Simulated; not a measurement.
# Single-point calculation, with input and output: Mg2FeH6

System: Mg2FeH6 (Fm-3m, 9 atoms in the cell).
Method: DFT PBEsol, scalar-relativistic, plane waves, PAW, spin-polarised.

The structure derives from an entry of the Crystallography Open Database.

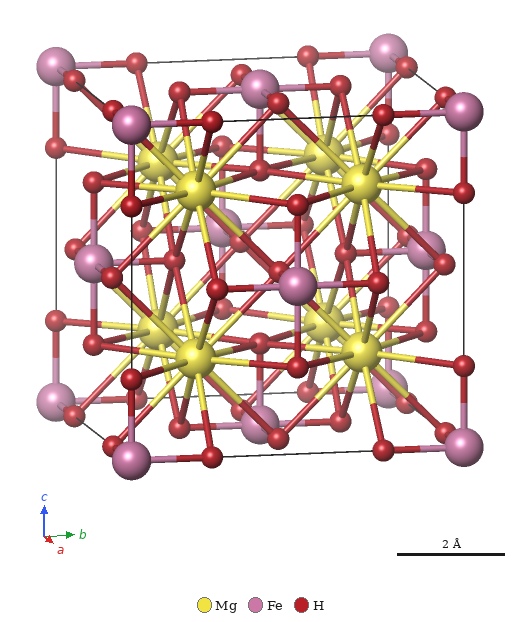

*The structure (ball-and-stick view of the cell 4 times as large as that of the calculation, set on its symmetry axes, seen slightly off an axis).*

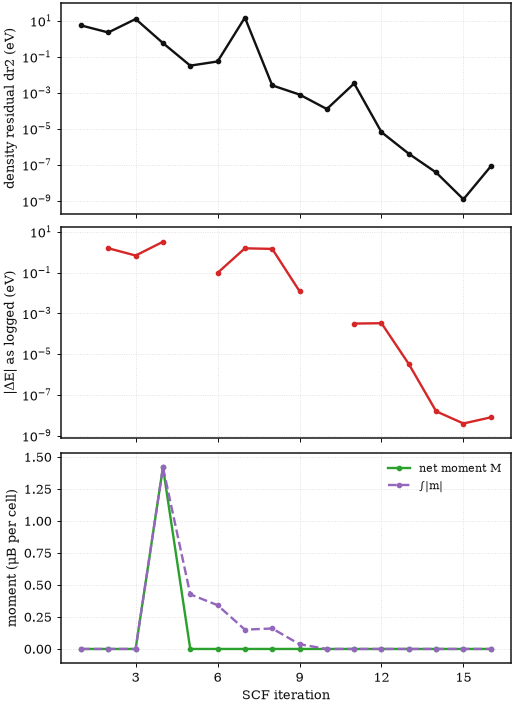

*Convergence of the self-consistent field: density residual dr2, size of the energy change and magnetic moment against the SCF iteration.*

The residual falls unevenly and jumps up by a factor of two or more 4 times on the way down. The net moment starts and ends at 0.0 μB per cell, with excursions between 0.0 and 1.4 on the way, and ∫|m| falls to zero.

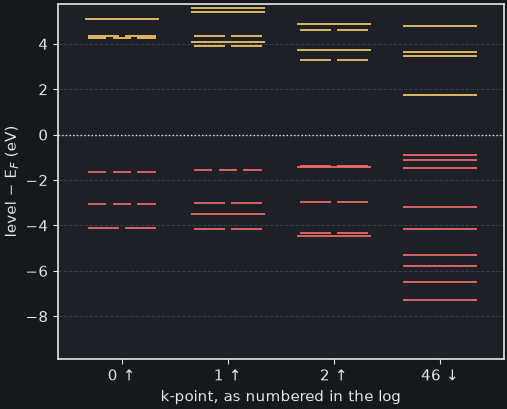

*Kohn–Sham levels near the Fermi level (dotted) at the few k-points that the log prints; levels within 0.02 eV of each other stand side by side.*

Among these points the highest filled and lowest empty levels are 2.65 eV apart; the gap on the full mesh, 1.77 eV, has an edge at a point that isn't printed.

These pictures come from the run below.

Input:
```yaml
crystal:
  lattice:
    - [0.0, 3.215, 3.215]
    - [3.215, 0.0, 3.215]
    - [3.215, 3.215, 0.0]
  atoms:
    - { symbol: Mg, position: [0.25, 0.25, 0.25] }
    - { symbol: Mg, position: [0.75, 0.75, 0.75] }
    - { symbol: Fe, position: [0.0, 0.0, 0.0] }
    - { symbol: H, position: [0.758, 0.242, 0.242] }
    - { symbol: H, position: [0.242, 0.758, 0.242] }
    - { symbol: H, position: [0.242, 0.758, 0.758] }
    - { symbol: H, position: [0.758, 0.242, 0.758] }
    - { symbol: H, position: [0.242, 0.242, 0.758] }
    - { symbol: H, position: [0.758, 0.758, 0.242] }
magnetization:
  spin_polarized: true
basis:
  ecutwfc: 420
  fft_grid_basis: typed
kpoints:
  mp_grid: { grid: [10, 10, 10] }
hamiltonian:
  xc: pbesol
  pseudopotentials: { kind: paw }
scf:
  occupations: { method: gaussian, width: 0.05 }
output:
  forces: true
  stress: true
  eigenvalues: true
  bader: true
  write_density: true
  volumetric_format: npy
  populations: true
```

Launched with:
```bash
dft run input.yaml --threads 2 --pin off --max-ram 4096MiB --backend cpu --events-out ev --progress --plain --runs-dir out
```

Output:
```
band count auto-derived: 32 (N_el = 42.0; filled up to band 21; 30 by the electrons, moments and atoms)
Engine: dft, aarch64-unknown-linux-gnu
Pseudopotentials: kind: paw
Pseudopotential: Mg, paw, valence charge 10, recommended cutoff 420 eV (normal), Mg.paw
Pseudopotential: Fe, paw, valence charge 16, recommended cutoff 420 eV (normal), Fe.paw
Pseudopotential: H, paw, valence charge 1, recommended cutoff 420 eV (normal), H.paw
Functional definition: PBEsol
  exchange = pbesol_x
  correlation = pbesol_c
Crystal: 9 atoms, lattice volume = 66.462 Å³
Basis set: ecut = 420 eV, 1291 PW (Γ), exchange–correlation on 64×64×64 points (8 copies of the dense FFT grid, shifted against one another)
Bands: 32, of which v1, the nominal top of the filled ones, is band 21 counted from 1 (20 counted from 0)
Symmetry: 48 space group operations
Space group: Fm-3m (ITA 225), of the structure as read, at distance tolerance 4.1e-5 Å
k-points: 47 of 1000
Non-local potential: Mg, projectors of the file, l = 0: 3, l = 1: 2, l = 2: 1
Non-local potential: Fe, projectors of the file, l = 0: 3, l = 1: 2, l = 2: 3, l = 3: 1
Non-local potential: H, projectors of the file, l = 0: 2, l = 1: 1
PAW form: soft (Blöchl's): semilocal exchange-correlation on the pseudo side does not see the compensation charge
PAW frozen core: Mg, regenerated for the run's functional, and the local potential with it (the file was generated under x = pbe(κ = 0.804, μ = 0.2195149727645171), c = pbe(β = 0.06672455060314922))
PAW frozen core: Fe, regenerated for the run's functional, and the local potential with it (the file was generated under x = pbe(κ = 0.804, μ = 0.2195149727645171), c = pbe(β = 0.06672455060314922))
PAW one-centre angular grid: Mg, 110 points (default); XC on 64 Gauss nodes
PAW one-centre angular grid: Fe, 590 points (default); XC on 64 Gauss nodes
PAW one-centre angular grid: H, 110 points (default); XC on 64 Gauss nodes
Initial density: superposition of atomic densities (chi_scale 0.1, normalization cell, long waves kept (reshape's long-wave potential 0.02 eV rms))
Initial wavefunctions: pseudopotential atomic-orbital guess
Functional: x = pbesol(κ = 0.804, μ = 0.12345679012345678), c = pbesol(β = 0.046)
SCF iter   1: F=—  HF=-8372.293726 eV  |F-HF|=—  |Δ(HF+E_count)|=         —  Δρ=4.63e-2 (↑4.63e-2 ↓4.63e-2)  dr2=5.53e0  dr2_m=0.00e0  M=0.000 μB ∫|m|=0.000 μB  β_m=0.30  ethr=3.10e-3  ⟨swp⟩=5.9  Hψ=6338  notcnv=0  defer=6
preconditioner: auto → none  [insulator: Δε(μ)=2.359 eV  Ē_g=11.274 eV  σ=0.050 eV  W_gap=1.00  n_scr=14 (ndim 8)  ℏωp=19.3 eV  f_vac=0.000  D(μ)=0.00/eV (n_scr^D=0)  ε∞_Penn≈3.9]
SCF iter   2: F=—  HF=-8370.748601 eV  |F-HF|=—  |Δ(HF+E_count)|=    1.55e0  Δρ=3.73e-2 (↑3.73e-2 ↓3.73e-2)  dr2=2.24e0  dr2_m=0.00e0  M=0.000 μB ∫|m|=0.000 μB  β_m=0.46  ethr=3.10e-3  ⟨swp⟩=2.0  Hψ=2475  notcnv=0  defer=194
SCF iter   3: F=—  HF=-8371.429236 eV  |F-HF|=—  |Δ(HF+E_count)|=   6.81e-1  Δρ=6.81e-2 (↑6.81e-2 ↓6.81e-2)  dr2=1.25e1  dr2_m=0.00e0  M=0.000 μB ∫|m|=0.000 μB  β_m=0.31  ethr=3.10e-3  ⟨swp⟩=3.6  Hψ=2923  notcnv=0  defer=194  recentre
SCF iter   4: F=—  HF=-8368.215209 eV  |F-HF|=—  |Δ(HF+E_count)|=    3.21e0  Δρ=5.80e-2 (↑3.96e-2 ↓5.80e-2)  dr2=5.79e-1  dr2_m=1.41e0  M=1.420 μB ∫|m|=1.420 μB  ethr=3.10e-3  ⟨swp⟩=2.4  Hψ=2508  notcnv=0  defer=208
Mixer restart at iter 4: flushing history
SCF iter   5: F=—  HF=-8369.821154 eV  |F-HF|=—  |Δ(HF+E_count)|=         —  Δρ=3.81e-2 (↑3.81e-2 ↓3.46e-2)  dr2=3.23e-2  dr2_m=7.92e-1  M=0.000 μB ∫|m|=0.427 μB  β_m=0.31  ethr=1.38e-3  ⟨swp⟩=3.4  Hψ=6372  notcnv=0  defer=272
SCF iter   6: F=—  HF=-8369.917114 eV  |F-HF|=—  |Δ(HF+E_count)|=   9.60e-2  Δρ=3.18e-2 (↑2.28e-2 ↓3.18e-2)  dr2=5.50e-2  dr2_m=4.49e-1  M=0.000 μB ∫|m|=0.342 μB  β_m=0.66  ethr=7.69e-5  ⟨swp⟩=2.2  Hψ=4241  notcnv=0  defer=360
SCF iter   7: F=—  HF=-8371.455537 eV  |F-HF|=—  |Δ(HF+E_count)|=    1.54e0  Δρ=8.26e-2 (↑8.26e-2 ↓6.63e-2)  dr2=1.50e1  dr2_m=4.15e-2  M=0.000 μB ∫|m|=0.151 μB  β_m=0.27  ethr=7.69e-5  ⟨swp⟩=4.3  Hψ=7473  notcnv=0  defer=360  recentre
SCF iter   8: F=—  HF=-8370.011684 eV  |F-HF|=—  |Δ(HF+E_count)|=    1.44e0  Δρ=1.04e-2 (↑8.82e-3 ↓1.04e-2)  dr2=2.59e-3  dr2_m=5.57e-2  M=0.000 μB ∫|m|=0.160 μB  β_m=0.52  ethr=7.69e-5  ⟨swp⟩=4.0  Hψ=7409  notcnv=0  defer=415
SCF iter   9: F=—  HF=-8370.023859 eV  |F-HF|=—  |Δ(HF+E_count)|=   1.22e-2  Δρ=1.62e-3 (↑7.59e-4 ↓1.62e-3)  dr2=8.00e-4  dr2_m=7.12e-4  M=0.000 μB ∫|m|=0.037 μB  β_m=0.63  ethr=6.17e-6  ⟨swp⟩=2.0  Hψ=5630  notcnv=0  defer=416
Mixer restart at iter 9: flushing history
SCF iter  10: F=—  HF=-8370.024822 eV  |F-HF|=—  |Δ(HF+E_count)|=         —  Δρ=2.46e-4 (↑2.46e-4 ↓2.46e-4)  dr2=1.26e-4  dr2_m=0.00e0  M=0.000 μB ∫|m|=0.000 μB  β_m=0.63  ethr=1.90e-6  ⟨swp⟩=4.9  Hψ=3996  notcnv=0  defer=183
SCF iter  11: F=—  HF=-8370.025137 eV  |F-HF|=—  |Δ(HF+E_count)|=   3.15e-4  Δρ=1.12e-3 (↑1.12e-3 ↓1.12e-3)  dr2=3.31e-3  dr2_m=0.00e0  M=0.000 μB ∫|m|=0.000 μB  β_m=0.37  ethr=3.01e-7  ⟨swp⟩=2.0  Hψ=2909  notcnv=0  defer=189  recentre
SCF iter  12: F=—  HF=-8370.024810 eV  |F-HF|=—  |Δ(HF+E_count)|=   3.28e-4  Δρ=6.76e-5 (↑6.76e-5 ↓6.76e-5)  dr2=6.55e-6  dr2_m=0.00e0  M=0.000 μB ∫|m|=0.000 μB  β_m=0.52  ethr=3.01e-7  ⟨swp⟩=2.0  Hψ=2308  notcnv=0  defer=189
SCF iter  13: F=—  HF=-8370.024813 eV  |F-HF|=—  |Δ(HF+E_count)|=   3.28e-6  Δρ=1.25e-5 (↑1.25e-5 ↓1.25e-5)  dr2=4.16e-7  dr2_m=0.00e0  M=0.000 μB ∫|m|=0.000 μB  β_m=0.64  ethr=1.56e-8  ⟨swp⟩=2.0  Hψ=1433  notcnv=0  defer=189
iter 14 met the thresholds in force, and the SCF goes on: an eigenvalue changes by 1.15 meV, over its tolerance of 0.50 meV (output.eigenvalues, Limitations)
SCF iter  14: F=-8370.024813 eV  HF=-8370.024813 eV  |F-HF|=3.55e-8  |Δ(HF+E_count)|=   1.58e-8  Δρ=4.29e-6 (↑4.29e-6 ↓4.29e-6)  dr2=3.79e-8  dr2_m=0.00e0  M=0.000 μB ∫|m|=0.000 μB  β_m=0.71  ethr=2.38e-10  ⟨swp⟩=7.9  Hψ=6909  notcnv=0
iter 15 met the thresholds in force, and the SCF goes on: an eigenvalue changes by 0.14 meV, over its tolerance of 0.06 meV (output.eigenvalues, Limitations)
SCF iter  15: F=-8370.024813 eV  HF=-8370.024813 eV  |F-HF|=1.05e-9  |Δ(HF+E_count)|=   3.98e-9  Δρ=6.44e-7 (↑6.44e-7 ↓6.44e-7)  dr2=1.23e-9  dr2_m=0.00e0  M=0.000 μB ∫|m|=0.000 μB  β_m=1.00  ethr=9.02e-11  ⟨swp⟩=2.0  Hψ=3975  notcnv=0
Mixer restart at iter 15: flushing history
SCF iter  16: F=-8370.024813 eV  HF=-8370.024813 eV  |F-HF|=8.03e-8  |Δ(HF+E_count)|=   7.96e-9  Δρ=5.54e-6 (↑5.54e-6 ↓5.54e-6)  dr2=8.25e-8  dr2_m=0.00e0  M=0.000 μB ∫|m|=0.000 μB  ethr=2.92e-12  ⟨swp⟩=1.0  Hψ=3996  notcnv=0
SCF 1 converged in 16 iterations: F = -8370.024813 eV  dr2 = 8.25e-8
  greatest PAW one-centre occupation: 1.000 electrons in one spin orbital (limit 2), on the Fe atom at site 2 (counted from 0), in its partial waves of l = 0
SCF converged after 16 iterations
an eigenvalue changed by more than its tolerance at an iteration that met the thresholds in force, so the SCF went on 2 times, its first undamped step at iteration 15: the last check found none over its tolerance
Magnetization: 0.0000 μB (21.0000 up, 21.0000 down)
Absolute magnetization: 0.0000 μB (∫|ρ↑−ρ↓|)
Spin contamination: 0.0000 ħ² per cell (⟨S²⟩ above its minimum at these occupations)
Per-site moments (μB) at R_I (Å): [(0.0, 0.9379962092349439), (0.0, 0.9379962092349441), (0.0, 0.6418747499999998), (0.0, 0.6418747499999999), (0.0, 0.6418747499999999), (0.0, 0.6418747499999998), (0.0, 0.6418747499999998), (0.0, 0.6418747499999999), (0.0, 0.6418747499999998)]
Free energy (F): -8370.024813 eV
Harris-Foulkes:  -8370.024813 eV  (|F-HF|=8.03e-8)
Internal energy: -8370.024813 eV  (E = F + TS)
E sigma→0 (E₀):  -8370.024813 eV
Fermi energy:    7.570017 eV
--- Per-component energies (eV) ---
  E_band       = -1047.546611
  E_kinetic    = 596.350046
  E_local      = -6353.326319  (includes V_loc(G=0)·N_el)
  E_nonlocal   = 408.342384
  E_hartree    = 2475.791499
  E_xc         = -233.393849
  E_vxc        = -302.818820  (∫ρ·V_xc dr)
  E_paw        = -1895.720099  (= ΣΔE_a)
  E_vpaw       = -347.648554  (= ΣTr[D̂ρ^β])
  E_aug_tail   = -0.007368  (compensation charges beyond the density's cutoff)
  E_ewald      = -3368.358033
  E_core_change = 0.296926  (= ΣΔE_core)
  E_smearing   = -0.000000  (= −TS)
  E_closure    = -0.000000  (closes the sum)
  Σ components = -8370.024813   (vs F -8370.024813, Δ=0.00e0)
--- Forces (eV/Å), atoms counted from 1 ---
  atom   1  Mg     0.00000000     0.00000000    -0.00000000
  atom   2  Mg     0.00000000     0.00000000     0.00000000
  atom   3  Fe    -0.00000000     0.00000000     0.00000000
  atom   4  H      0.00011414    -0.00000000     0.00000000
  atom   5  H      0.00000000     0.00011414     0.00000000
  atom   6  H     -0.00011414     0.00000000    -0.00000000
  atom   7  H     -0.00000000    -0.00011414    -0.00000000
  atom   8  H     -0.00000000    -0.00000000     0.00011414
  atom   9  H     -0.00000000    -0.00000000    -0.00011414
  max |Σ_I F_I| component: 2.76e-19 eV/Å
--- Stress (GPa, compression-positive) ---
       -3.116052      -0.000000      -0.000000
        0.000000      -3.116052       0.000000
       -0.000000       0.000000      -3.116052
  P = ⅓ Tr σ = -3.1161 GPa (-31.161 kbar)
--- Band table (eV; the first three rows and the last of 94) ---
  k-point 0 ↑: bands = ["-78.5764", "-67.8176", "-67.8149", "-44.8101", "-44.8101", "-44.8101", "-34.7665", "-34.7665", "-34.7665", "-34.7532", "-34.7532", "-34.7532", "-2.7300", "3.4577", "3.4577", "4.5106", "4.5106", "4.5106", "5.9392", "5.9392", "5.9392", "11.8258", "11.8258", "11.8258", "11.9214", "11.9214", "12.6784", "13.5553", "13.5553", "13.5553", "13.6165", "16.4608"]
  k-point 1 ↑: bands = ["-78.5764", "-67.8175", "-67.8150", "-44.8101", "-44.8101", "-44.8101", "-34.7662", "-34.7661", "-34.7661", "-34.7536", "-34.7535", "-34.7535", "-2.6271", "3.3913", "3.3913", "4.0694", "4.5377", "4.5377", "6.0110", "6.0110", "6.0304", "11.4917", "11.4917", "11.6414", "11.9173", "11.9173", "12.9798", "13.1519", "14.1737", "14.1780", "14.1780", "17.0640"]
  k-point 2 ↑: bands = ["-78.5764", "-67.8174", "-67.8152", "-44.8102", "-44.8101", "-44.8101", "-34.7653", "-34.7652", "-34.7652", "-34.7547", "-34.7545", "-34.7545", "-2.3212", "3.1015", "3.2389", "3.2389", "4.6068", "4.6068", "6.1278", "6.1707", "6.1707", "10.8720", "10.8720", "11.2997", "12.2041", "12.2041", "12.4433", "13.8307", "15.3441", "15.3441", "15.5036", "18.3403"]
  k-point 46 ↓: bands = ["-78.5764", "-67.8164", "-67.8161", "-44.8103", "-44.8103", "-44.8103", "-34.7695", "-34.7687", "-34.7625", "-34.7575", "-34.7515", "-34.7511", "0.2663", "1.0836", "1.7614", "2.2567", "3.4277", "4.3822", "6.0969", "6.4600", "6.6836", "9.3375", "11.0489", "11.1936", "12.3465", "15.4675", "15.8081", "16.0446", "16.4906", "17.3838", "18.0983", "18.2552"]
--- Löwdin populations: 9 sites ---
  site symbol       q [e]    m [muB]
     0     Mg      8.6049     0.0000
     1     Mg      8.6049     0.0000
     2     Fe     16.1590     0.0000
     3      H      1.3569     0.0000
     4      H      1.3569     0.0000
     5      H      1.3569     0.0000
     6      H      1.3569     0.0000
     7      H      1.3569     0.0000
     8      H      1.3569     0.0000
  spilling = 0.011661 (of n_electrons = 42.000000)
--- Bader charges: 9 sites ---
  site symbol  charge [e]  shift [e]    m [muB]
     0     Mg      1.6528     0.0000     0.0000
     1     Mg      1.6528     0.0000     0.0000
     2     Fe     -0.1435     0.0067     0.0000
     3      H     -0.5270     0.0011     0.0000
     4      H     -0.5270     0.0011     0.0000
     5      H     -0.5270     0.0011     0.0000
     6      H     -0.5270     0.0011     0.0000
     7      H     -0.5270     0.0011     0.0000
     8      H     -0.5270     0.0011     0.0000
  estimated error of the sums over rays = 4.6e-4 e
```

Summary:

| quantity | value |
| --- | --- |
| outcome | converged |
| space group (tolerance 0.01 Å) | Fm-3m (225) |
| electrons treated | 42 |
| free energy | −8370.0248 eV |
| Fermi energy | 7.570 eV |
| gap on the k-point mesh | 1.77 eV |
| net moment of the cell | 0.00 μB |
| integrated absolute moment | 0.00 μB |
| pressure | −3.12 GPa |
| largest force (length of the vector) | under 0.001 eV/Å |
| hardware | 2 threads of Arm Neoverse N1, 98 GiB of memory available, shared host |
| wall time | 76 s (CPU time 2.5 min) |
| peak memory | 0.44 GiB |

Remarks:

Warnings of the run: spin is on but no starting moments are given.
